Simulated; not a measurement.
Cell and atoms:

```cif
data_structure
_symmetry_space_group_name_H-M 'P 1'
_symmetry_Int_Tables_number 1
_cell_length_a 4.3869
_cell_length_b 4.3869
_cell_length_c 4.3869
_cell_angle_alpha 90.000
_cell_angle_beta 90.000
_cell_angle_gamma 90.000
_cell_volume 84.42
loop_
_atom_site_label
_atom_site_type_symbol
_atom_site_fract_x
_atom_site_fract_y
_atom_site_fract_z
_atom_site_occupancy
Ta1 Ta 0.50000 0.00000 0.00000 1
N1 N 0.00000 0.00000 0.00000 1
Ta2 Ta 0.50000 0.50000 0.50000 1
N2 N 0.00000 0.50000 0.50000 1
Ta3 Ta 0.00000 0.00000 0.50000 1
N3 N 0.50000 0.00000 0.50000 1
Ta4 Ta 0.00000 0.50000 0.00000 1
N4 N 0.50000 0.50000 0.00000 1
```

### What would you see if this were drawn?

The stoichiometry is TaN. The atoms follow space group Fm-3m (No. 225); the Bravais lattice is face-centred cubic. The arrangement is known as rock salt (NaCl type). With Z = 4, the cell contains 4 Ta, 4 N.

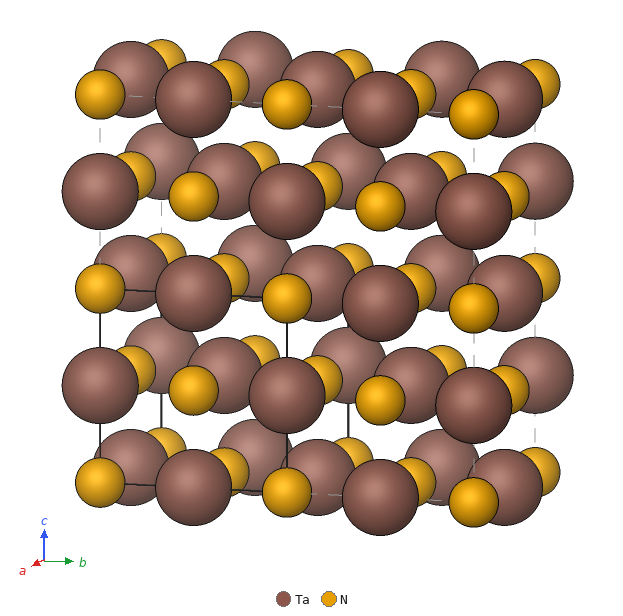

A spheres-only rendering, viewed slightly off an axis. A block of 1×2×2 cells is shown, with one conventional unit cell in solid outline.

The starting point was a structure as deposited in the Crystallography Open Database. The cell was then strained or its atoms displaced on purpose. It went into a calculation with the program.

At this level of theory the cell isn't at rest (compressed, at 7 GPa), so its distances can differ from those at equilibrium, the more so the softer the solid.

Run time: the run behind this (2 atoms in its input) took 15 s of wall time on one thread of Arm Neoverse V1, with a peak memory of 0.34 GiB. The command was `dft run input.yaml --threads 1 --pin off --max-ram 3072MiB --backend cpu --events-out ev --progress --plain --runs-dir out`. The host was shared with other jobs. The program was a development build.
